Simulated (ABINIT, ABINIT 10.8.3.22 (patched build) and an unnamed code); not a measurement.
# NaHO (R3m): Bethe-Salpeter spectra with ABINIT

Aim: the absorption spectrum of NaHO (R3m) with electron-hole interaction, and what each part of the kernel does.

Method: LDA and many-body steps on it, plane waves, in ABINIT 10.8.3.22 (patched build) and the unnamed code.

**1. The starting structure**

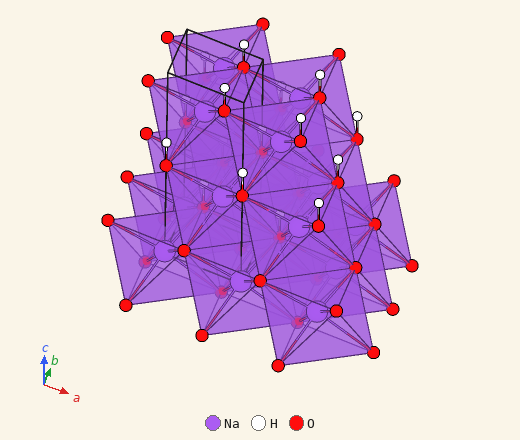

Start, viewed slightly off an axis; sodium purple, hydrogen white, oxygen red. 2×2×1 cells are drawn. This picture shows the conventional cell, with its axes. Some periodic images of atoms are drawn too.

The cell and positions are those that the Materials Project relaxed with its own functionals (PBE, PBE+U or r2SCAN), kept fixed.

**2. Empty states on the mesh, 4×4×4 mesh, 27 bands**

This step: ABINIT 10.8.3.22 (patched build); DFT, LDA, plane waves, norm-conserving pseudopotentials.

The sums over transitions need many empty states on a uniform mesh; this step solves for them.

run.abi reads:

```
acell 3*1.0 Angstrom
rprim 
  1.905653384186 1.100229494321 2.540512334809
  -1.905653384186 1.100229494321 2.540512334809
  -0.000000000000 -2.200458988704 2.540512334782
ntypat 3
znucl 11 1 8
natom 3
typat 1 2 3
xred 
  0.014030000000 0.014030000000 0.014030000000
  0.613306000000 0.613306000000 0.613306000000
  0.485869000000 0.485869000000 0.485869000000
pp_dirpath "pseudos"
pseudos "Na.upf, H.upf, O.upf"
ecut 38
ngkpt 4 4 4
nshiftk 1
shiftk 0 0 0
kptopt 1
chksymbreak 0
iscf -2
irdden 1
istwfk *1
nband 27
nbdbuf 4
tolwfr 1e-09
nstep 60
prtvol 0
indata_prefix "in"
outdata_prefix "out"
tmpdata_prefix "tmp"
```

Command:

```bash
> abinit run.abi > log
```

Numbers of over 12 decimals in the logs are rounded to 6 here.

Output:

```text
.Version 10.8.3.22 of ABINIT. v10.8.2 released Aug 2026.

 Symmetries : space group R3 m (#160); Bravais hR (rhombohedral)
[... echo of the input left out ...]
== DATASET  1 ==================================================================
-   mpi_nproc: 1, omp_nthreads: -1 (-1 if OMP is not activated)

--- !DatasetInfo
iteration_state: {dtset: 1, }
dimensions: {natom: 3, nkpt: 13, mband: 27, nsppol: 1, nspinor: 1, nspden: 1, mpw: 2428, }
cutoff_energies: {ecut:  38.0, pawecutdg:  -1.0, }
[...]
0.08719    0.44655    0.44655    0.45892    0.59542    0.63627    0.63627    0.70792
   0.70792    0.82733    0.94200    0.94200    0.94787    1.06558    1.26880    1.26880
   1.29021    1.36053    1.49916
 prteigrs : prtvol=0 or 1, do not print more k-points.

== END DATASET(S) ==============================================================
================================================================================

 -outvars: echo values of variables after computation  --------
            nband          27
             nkpt          13
          spgroup         160
 [... the other variables as echoed above ...]

 Calculation completed.
```

Run time: 8.1 s. Hardware: 1 MPI rank of Arm Neoverse V2, shared host; peak memory 0.07 GiB.

This step gave:

```yaml
gap: 3.075 eV
k_of_the_valence_top: 0, 0, 0
k_of_the_conduction_bottom: 0, 0, 0
least_direct_gap: 3.075 eV
k_points_computed: 13
lowest_point_of_the_top_converged_band_above_the_valence_top: 31.43 eV
```

On this mesh the gap is 3.075 eV.

The density comes from a self-consistent run that is not shown.

**3. Screening, 4×4×4 mesh, 23 bands, screening to 98 eV**

The RPA dielectric matrix is built and inverted for each q.

This step: RPA screening on LDA, plane waves, norm-conserving pseudopotentials.

Changes to run.abi since step 2:

```diff
@@ -21,10 +21,11 @@
 chksymbreak 0
-iscf -2
-irdden 1
 istwfk *1
-nband 27
-nbdbuf 4
-tolwfr 1e-09
-nstep 60
-prtvol 0
+occopt 1
+irdwfk 1
+optdriver 3
+nband 23
+ecuteps 3.6
+inclvkb 2
+awtr 1
+symchi 1
 indata_prefix "in"
```

Command:

```bash
> abinit run.abi > log
```

Output:

```text
.Version 10.8.3.22 of ABINIT. v10.8.2 released Aug 2026.

 Symmetries : space group R3 m (#160); Bravais hR (rhombohedral)
[... echo of the input left out ...]
== DATASET  1 ==================================================================
-   mpi_nproc: 1, omp_nthreads: -1 (-1 if OMP is not activated)

--- !DatasetInfo
iteration_state: {dtset: 1, }
dimensions: {natom: 3, nkpt: 13, mband: 23, nsppol: 1, nspinor: 1, nspden: 1, mpw: 2428, }
cutoff_energies: {ecut:  38.0, pawecutdg:  -1.0, }
[...]
--------------------------------------------------------------------------------
[... chi0 elements left out ...]
 For q-point:  0.000010 0.000020 0.000030
  dielectric constant =   2.3584
  dielectric constant without local fields =   2.5582

  Average fulfillment of the sum rule on Im[epsilon] for q-point    1 :     19.37  [%]
[... wings left out ...]
  q-point number  2        q = ( 0.250000, 0.000000, 0.000000) [r.l.u.]
--------------------------------------------------------------------------------
[... chi0 elements left out ...]
  Average fulfillment of the sum rule on Im[epsilon] for q-point    2 :     36.03  [%]

 [... 11 further q-points ...]
```

It took 9.2 s on 1 MPI rank; peak memory 0.14 GiB.

This step gave:

| Item | Value |
| --- | --- |
| ε∞ with local fields, on this mesh, along the program's q direction | 2.358 |
| the same without local fields | 2.558 |
| plasma frequency | 26.27 eV |
| plane waves in the screening matrix | 65 |

Local fields lower ε∞ by 8 %. On a Γ-centred mesh this coarse the value itself is usually too large, while a short band sum pulls it down.

**4. Self-energy, 4×4×4 mesh, 23 bands, screening to 98 eV**

The self-energy is evaluated for the states that the input lists, and the levels follow from it, in one-shot runs by the linearised quasiparticle equation.

This step: G0W0 on LDA, plane waves, norm-conserving pseudopotentials.

Changes to run.abi since step 3:

```diff
@@ -24,8 +24,15 @@
 irdwfk 1
-optdriver 3
+optdriver 4
 nband 23
+gwcalctyp 0
+ecutsigx 38
+symsigma 1
+nkptgw 1
+kptgw 
+  0.0000000000 0.0000000000 0.0000000000
+bdgw 
+  7 11
 ecuteps 3.6
-inclvkb 2
-awtr 1
-symchi 1
+irdscr 1
+ppmodel 1
 indata_prefix "in"
```

Command:

```bash
> abinit run.abi > log
```

Output:

```text
.Version 10.8.3.22 of ABINIT. v10.8.2 released Aug 2026.

 Symmetries : space group R3 m (#160); Bravais hR (rhombohedral)
[... echo of the input left out ...]
== DATASET  1 ==================================================================
-   mpi_nproc: 1, omp_nthreads: -1 (-1 if OMP is not activated)

--- !DatasetInfo
iteration_state: {dtset: 1, }
dimensions: {natom: 3, nkpt: 13, mband: 23, nsppol: 1, nspinor: 1, nspden: 1, mpw: 2428, }
cutoff_energies: {ecut:  38.0, pawecutdg:  -1.0, }
[...]
9   2.373 -10.279  -5.721  -2.507   0.865  -0.156  -8.505   1.774   4.147
       10  12.151  -7.750  -2.331  -2.966   0.865  -0.156  -5.627   2.124  14.275
       11  12.151  -7.750  -2.331  -2.966   0.865  -0.156  -5.627   2.124  14.275

== END DATASET(S) ==============================================================
================================================================================

 -outvars: echo values of variables after computation  --------
           etotal      0.0000000000E+00
            nband          23
             nkpt          13
          spgroup         160
 [... the other variables as echoed above ...]

 Calculation completed.
```

Elapsed: 2.2 s, on 1 MPI rank; peak memory 0.16 GiB.

Numbers from this step:

```
G0W0 gap on the points computed              : 6.007 eV
starting gap on the mesh                     : 3.075 eV
k of the valence top                         : 0, 0, 0
k of the conduction bottom                   : 0, 0, 0
least direct G0W0 gap on the computed points : 6.007 eV
```

The gap on the mesh goes from 3.07 eV to 6.01 eV, a correction of +2.93 eV.

The gap opens by 2.932 eV; the next steps shift the empty bands rigidly by 2.932 eV.

**5. Excitons**

Light makes an electron and a hole together. The Bethe-Salpeter equation adds their screened attraction and their exchange, in a window of bands around the gap.

This step: Bethe-Salpeter equation on LDA with a scissors shift, plane waves, norm-conserving pseudopotentials.

Changes to run.abi since step 4:

```diff
@@ -24,15 +24,17 @@
 irdwfk 1
-optdriver 4
-nband 23
-gwcalctyp 0
-ecutsigx 38
-symsigma 1
-nkptgw 1
-kptgw 
-  0.0000000000 0.0000000000 0.0000000000
-bdgw 
-  7 11
+optdriver 99
+bs_calctype 1
+mbpt_sciss 2.932 eV
+bs_loband 6
+nband 10
+bs_exchange_term 1
+bs_coulomb_term 11
+bs_coupling 0
+bs_algorithm 1
+bs_freq_mesh 0 12 0.1 eV
+zcut 0.15 eV
 ecuteps 3.6
+ecutwfn 19
+inclvkb 2
 irdscr 1
-ppmodel 1
 indata_prefix "in"
```

Command:

```bash
> abinit run.abi > log
```

Output:

```text
.Version 10.8.3.22 of ABINIT. v10.8.2 released Aug 2026.

 Symmetries : space group R3 m (#160); Bravais hR (rhombohedral)
[... echo of the input left out ...]
== DATASET  1 ==================================================================
-   mpi_nproc: 1, omp_nthreads: -1 (-1 if OMP is not activated)

--- !DatasetInfo
iteration_state: {dtset: 1, }
dimensions: {natom: 3, nkpt: 13, mband: 10, nsppol: 1, nspinor: 1, nspden: 1, mpw: 864, }
cutoff_energies: {ecut:  19.0, pawecutdg:  -1.0, }
electrons: {nelect:   1.60000000E+01, charge:   0.00000000E+00, occopt:   1.00000000E+00, tsmear:   1.00000000E-02, }

 Exciton: Calculation of dielectric properties by solving the Bethe-Salpeter equation
 in frequency domain and reciprocal space on a transitions basis set.
 Based on a program developed by L. Reining, V. Olevano, F. Sottile,
 S. Albrecht, and G. Onida. Incorporated in ABINIT by M. Giantomassi.

.Using double precision arithmetic ; gwpc =  8

[... cell and pseudopotentials left out ...]
--------------------------------------------------------------------------------

 ==== K-mesh for the wavefunctions ====
 Number of points in the irreducible wedge :    13
[... list of points left out ...]
 Together with  6 symmetry operations and time-reversal symmetry
 yields    64 points in the full Brillouin Zone.

 ==== Q-mesh for the screening function ====
 Number of points in the irreducible wedge :    13
[... list of points left out ...]
 Together with  6 symmetry operations and time-reversal symmetry
 yields    64 points in the full Brillouin Zone.

 vcoul_init : cutoff-mode = AUXILIARY_FUNCTION
 q-points for optical limit:   1
     1)      0.000010    0.000020    0.000030
 setmesh: FFT mesh size selected  =    18x   18x   18
          total number of points  =         5832

 ==== Fundamental parameters for the solution of the Bethe-Salpeter equation: ====
 Algorithm: Direct diagonalization.
 Dimension of the v, W matrices,  npweps  = 65
 Cutoff for the wavefunctions,    npwwfn  = 849
 Number of k-points in the IBZ,   nkibz   = 13
 Highest empty band included,     nband   = 10
 === Spin UP ===
 Number of resonant transitions          384
 Lowest occupied state                   6
 Highest occupied state                  8
 Lowest unoccupied state                 9
 Highest unoccupied state                10
 Minimum frequency [eV]           Emin    =   0.00
 Maximum frequency [eV]           Emax    =  12.00
 Frequency step [eV]              dE      =   0.10
 Lorentzian broadening [eV]       eta     =   0.15
 RPA L0 with KS energies and KS wavefunctions
 Scissors operator energy [eV] =          2.93
 Local fields effects (v term) included
 Excitonic effects (W term) included
 Full W_GG' included
 W is read from an external SCR file
 Resonant-only calculation (Hermitian case)

 Calculating epsilon_Macro(q-->0,w), along the following directions:
 q = (  0.910955  0.000000  0.000000) [r.l.u.]
 q = (  0.000000  0.910955  0.000000) [r.l.u.]
 q = (  0.000000  0.000000  0.910955) [r.l.u.]
 q = (  0.573143 -0.573143 -0.000000) [r.l.u.]
 q = (  0.330904  0.330904 -0.661808) [r.l.u.]
 q = (  0.764083  0.764083  0.764083) [r.l.u.]
 Number of electrons calculated from density =   15.9624; Expected =   16.0000
 average of density, n =  0.074012
 r_s =    1.4775
 omega_plasma =   26.2426 [eV]

. Writing resonant excitonic Hamiltonian on file out_BSR; file size=   0.00 [Gb].
 Direct diagonalization of the resonant excitonic Hamiltonian, Matrix size= 384
. Using LAPACK sequential version.
 Excitonic eigenvalues in eV up to n=   32
   4.53756   4.53869   5.93761   5.94120   6.24163   6.31740   6.31904   6.40628
   6.83111   6.83323   6.95816   6.96205   7.14289   7.19742   7.21854   7.22003
   7.24288   7.24315   7.39042   7.46011   7.48481   7.48566   7.49341   7.49530
   7.56196   7.56706   7.59228   7.61621   7.61973   7.66524   7.80157   7.80703

 First excitonic eigenvalue=    4.54 [eV]
 Last  excitonic eigenvalue=   17.74 [eV]

 GW  direct gap       6.01  0.00 [eV]
 EXC direct gap       4.54  0.00 [eV]
 EXC binding energy   1.47  0.00 [eV]

 Excitonic eigenvalues up to the GW energy gap [eV]
  1 (  4.54  0.00)
  2 (  4.54  0.00)
  3 (  5.94  0.00)
  4 (  5.94  0.00)

 Macroscopic dielectric function:
 omega [eV] <KS_RPA_nlf>  <GW_RPA_nlf>  <BSE>
   0.0000   2.1887   0.0000   1.8118   0.0000   2.1080   0.0000
   0.1000   2.1891   0.0012   1.8119   0.0003   2.1083   0.0008
   0.2000   2.1904   0.0025   1.8122   0.0006   2.1091   0.0017
   0.3000   2.1924   0.0038   1.8127   0.0009   2.1105   0.0025
   0.4000   2.1954   0.0051   1.8133   0.0011   2.1124   0.0034
   0.5000   2.1992   0.0064   1.8142   0.0014   2.1149   0.0042
   0.6000   2.2039   0.0078   1.8153   0.0017   2.1180   0.0051
   0.7000   2.2096   0.0093   1.8165   0.0020   2.1217   0.0060
   0.8000   2.2162   0.0109   1.8180   0.0023   2.1260   0.0070
   0.9000   2.2240   0.0125   1.8196   0.0026   2.1310   0.0079

 Writing KS-RPA macroscopic dielectric function without local fields to file: out_RPA_NLF_MDF
 Writing GW-RPA macroscopic dielectric function without local fields to file: out_GW_NLF_MDF
 Writing EXC Macroscopic dielectric function to file: out_EXC_MDF

== END DATASET(S) ==============================================================
================================================================================

 -outvars: echo values of variables after computation  --------
           etotal      0.0000000000E+00
            nband          10
             nkpt          13
          spgroup         160
 [... the other variables as echoed above ...]

 Calculation completed.
```

Run time: 5.3 s. Hardware: 1 MPI rank; peak memory 0.08 GiB.

This step gave:

```
direct gap of the transition levels                            : 6.007 eV
transitions in the window                                      : 384
first strong exciton (over a fiftieth of the strongest listed) : 4.538 eV
lowest state                                                   : 4.538 eV
binding of the lowest state below the direct gap               : 1.469 eV
Coulomb term of one mesh cell                                  : 1.366 eV
```

The binding is 1.1 times the screened Coulomb term of one mesh cell (1.37 eV), so it is not shown settled.

The lowest state lies at 4.538 eV, 1.469 eV under the direct gap.

Lines within 3 meV are set at the lowest of them, and the highest group, which the list may cut short, is left out; lines within 3 meV are set at the lowest of them, and the highest group, which the list may cut short, is left out. Lines of the exciton spectrum (strongest = 100):

| position (eV) | lines merged | oscillator strength, relative |
| --- | --- | --- |
| 4.538 | 2 | 100 |
| 5.938 | 1 | 43 |
| 5.941 | 1 | 42 |
| 6.242 | 1 | 0.0 |
| 6.317 | 2 | 0.1 |
| 6.406 | 1 | 0.0 |
| 6.831 | 2 | 2.3 |
| 6.958 | 1 | 3.7 |
| 6.962 | 1 | 3.5 |
| 7.143 | 1 | 35 |

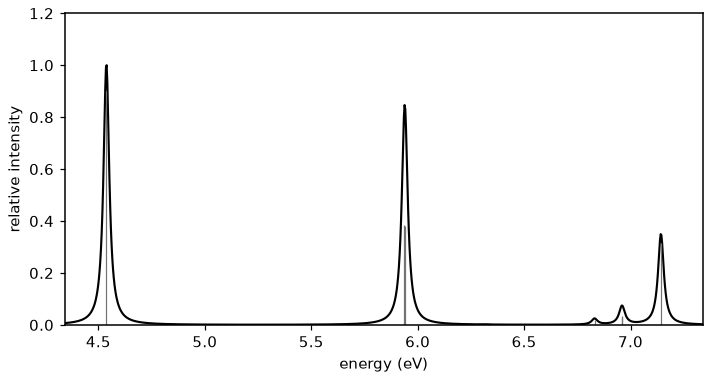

The exciton spectrum, broadened with Lorentzians of width 0.033 eV; bars mark the lines.

The ε₂ has structure finer than the step of the table below, so its rows give means over 1 eV, whole bins alone (the curve runs from 0 to 11.9 eV). Peaks (eV: height): BSE 4.5: 3.89, 5.9: 3.38, 7.2: 2.30, 8.9: 3.38, 9.9: 1.69, 11.4: 1.90; no electron-hole interaction 6.0: 1.80, 7.7: 2.13, 8.5: 1.93, 10.5: 3.07, 11.3: 2.88; Kohn-Sham, no shift 3.1: 1.75, 4.7: 2.05, 5.6: 2.00, 7.6: 3.02, 8.3: 2.92, 10.0: 3.04, 11.3: 1.72.

Mean over the three Cartesian directions of q; broadening 0.15 eV; transition window only. Limits: finite bands, cutoff and mesh; coarse k mesh; exciton not shown settled in the k mesh. ε₂ against photon energy; means over each step:

| photon energy (eV) | BSE | no electron-hole interaction | Kohn-Sham, no shift |
| --- | --- | --- | --- |
| 1 | 0.00850 | 0.00283 | 0.0138 |
| 2 | 0.0218 | 0.00624 | 0.0569 |
| 3 | 0.0591 | 0.0114 | 0.708 |
| 4 | 0.770 | 0.0220 | 0.247 |
| 5 | 1.16 | 0.0703 | 1.07 |
| 6 | 1.48 | 0.717 | 1.60 |
| 7 | 1.29 | 0.291 | 1.01 |
| 8 | 1.10 | 1.13 | 2.05 |
| 9 | 2.13 | 1.57 | 1.25 |
| 10 | 1.24 | 1.12 | 2.09 |
| 11 | 1.33 | 1.97 | 1.23 |

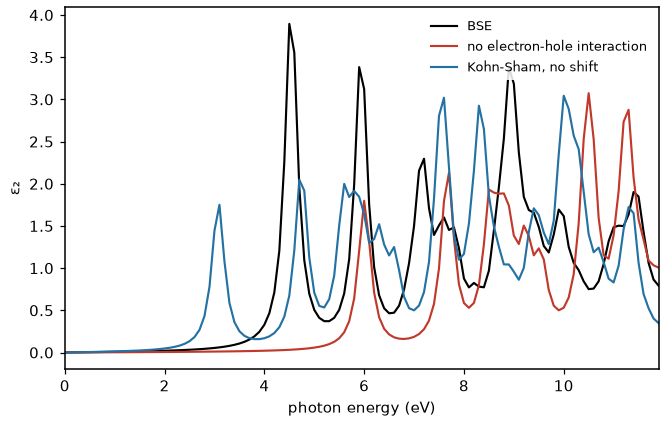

ε₂ against photon energy.

**6. Triplet (no exchange term)**

Changes to run.abi since step 5:

```diff
@@ -27,5 +27,5 @@
 mbpt_sciss 2.932 eV
-bs_loband 6
+bs_loband 7
 nband 10
-bs_exchange_term 1
+bs_exchange_term 0
 bs_coulomb_term 11
@@ -33,3 +33,3 @@
 bs_algorithm 1
-bs_freq_mesh 0 12 0.1 eV
+bs_freq_mesh 0 10 0.1 eV
 zcut 0.15 eV
```

Command:

```bash
> abinit run.abi > log
```

Output:

```text
.Version 10.8.3.22 of ABINIT. v10.8.2 released Aug 2026.

 Symmetries : space group R3 m (#160); Bravais hR (rhombohedral)
[... echo of the input left out ...]
== DATASET  1 ==================================================================
-   mpi_nproc: 1, omp_nthreads: -1 (-1 if OMP is not activated)

--- !DatasetInfo
iteration_state: {dtset: 1, }
dimensions: {natom: 3, nkpt: 13, mband: 10, nsppol: 1, nspinor: 1, nspden: 1, mpw: 864, }
cutoff_energies: {ecut:  19.0, pawecutdg:  -1.0, }
electrons: {nelect:   1.60000000E+01, charge:   0.00000000E+00, occopt:   1.00000000E+00, tsmear:   1.00000000E-02, }

 Exciton: Calculation of dielectric properties by solving the Bethe-Salpeter equation
 in frequency domain and reciprocal space on a transitions basis set.
 Based on a program developed by L. Reining, V. Olevano, F. Sottile,
 S. Albrecht, and G. Onida. Incorporated in ABINIT by M. Giantomassi.

.Using double precision arithmetic ; gwpc =  8

[... cell and pseudopotentials left out ...]
--------------------------------------------------------------------------------

 ==== K-mesh for the wavefunctions ====
 Number of points in the irreducible wedge :    13
[... list of points left out ...]
 Together with  6 symmetry operations and time-reversal symmetry
 yields    64 points in the full Brillouin Zone.

 ==== Q-mesh for the screening function ====
 Number of points in the irreducible wedge :    13
[... list of points left out ...]
 Together with  6 symmetry operations and time-reversal symmetry
 yields    64 points in the full Brillouin Zone.

 vcoul_init : cutoff-mode = AUXILIARY_FUNCTION
 q-points for optical limit:   1
     1)      0.000010    0.000020    0.000030
 setmesh: FFT mesh size selected  =    18x   18x   18
          total number of points  =         5832

[...]
Number of electrons calculated from density =   15.9624; Expected =   16.0000
 average of density, n =  0.074012
 r_s =    1.4775
 omega_plasma =   26.2426 [eV]

. Writing resonant excitonic Hamiltonian on file out_BSR; file size=   0.00 [Gb].
 Direct diagonalization of the resonant excitonic Hamiltonian, Matrix size= 256
. Using LAPACK sequential version.
 Excitonic eigenvalues in eV up to n=   32
   4.48618   4.48739   5.83837   5.84208   6.24165   6.30368   6.30557   6.40577
   6.79407   6.79671   6.89050   6.93732   6.94175   7.19821   7.20815   7.21002
   7.23880   7.23916   7.39036   7.46009   7.48095   7.48225   7.49017   7.49218
   7.55264   7.55796   7.60023   7.61062   7.61546   7.61752   7.79478   7.79985

 First excitonic eigenvalue=    4.49 [eV]
 Last  excitonic eigenvalue=   14.47 [eV]

 GW  direct gap       6.01  0.00 [eV]
 EXC direct gap       4.49  0.00 [eV]
 EXC binding energy   1.52  0.00 [eV]

 Excitonic eigenvalues up to the GW energy gap [eV]
  1 (  4.49  0.00)
  2 (  4.49  0.00)
  3 (  5.84  0.00)
  4 (  5.84  0.00)

 Macroscopic dielectric function:
 omega [eV] <KS_RPA_nlf>  <GW_RPA_nlf>  <BSE>
   0.0000   2.0321   0.0000   1.6890   0.0000   1.9695   0.0000
   0.1000   2.0325   0.0012   1.6891   0.0003   1.9698   0.0008
   0.2000   2.0336   0.0024   1.6894   0.0005   1.9706   0.0017
[...]
0.8000   2.0586   0.0105   1.6947   0.0022   1.9878   0.0070
   0.9000   2.0661   0.0121   1.6963   0.0024   1.9928   0.0080

 Writing KS-RPA macroscopic dielectric function without local fields to file: out_RPA_NLF_MDF
 Writing GW-RPA macroscopic dielectric function without local fields to file: out_GW_NLF_MDF
 Writing EXC Macroscopic dielectric function to file: out_EXC_MDF

== END DATASET(S) ==============================================================
================================================================================

 -outvars: echo values of variables after computation  --------
           etotal      0.0000000000E+00
            nband          10
             nkpt          13
          spgroup         160
 [... the other variables as echoed above ...]

 Calculation completed.
```

Run time: 3.4 s. Hardware: 1 MPI rank; peak memory 0.08 GiB.

The lowest triplet lies at 4.486 eV; without spin-orbit coupling triplets are dark, so no spectrum is read.

(Part 1 of 3 ends here.)

[Paths, hosts, dates, memory and timing lines, banners, echoed tables and standing remarks are left out of the program output.]

[Logs are printed without paths, hosts, clocks, repeated set-up lines and the standing remarks that a program may print on its own settings, such as how far it seeks lower states.]

[Runs of the session that timed out or met a known fault of the program may be left out.]

[Hosts, paths, dates, database ids (printed as entryN), source tags and the programs' standing remarks are cut or masked in the printed files.]

[G0W0 gaps are taken among the corrected bands and points alone; a level outside them can change the order at an edge.]

[Where the unnamed code stands beside ABINIT at settings called matched, ABINIT's density can come from a denser mesh and the files from another edition; pairs whose starting gaps differed by over 0.03 eV were left out, so agreement reads better than it is.]
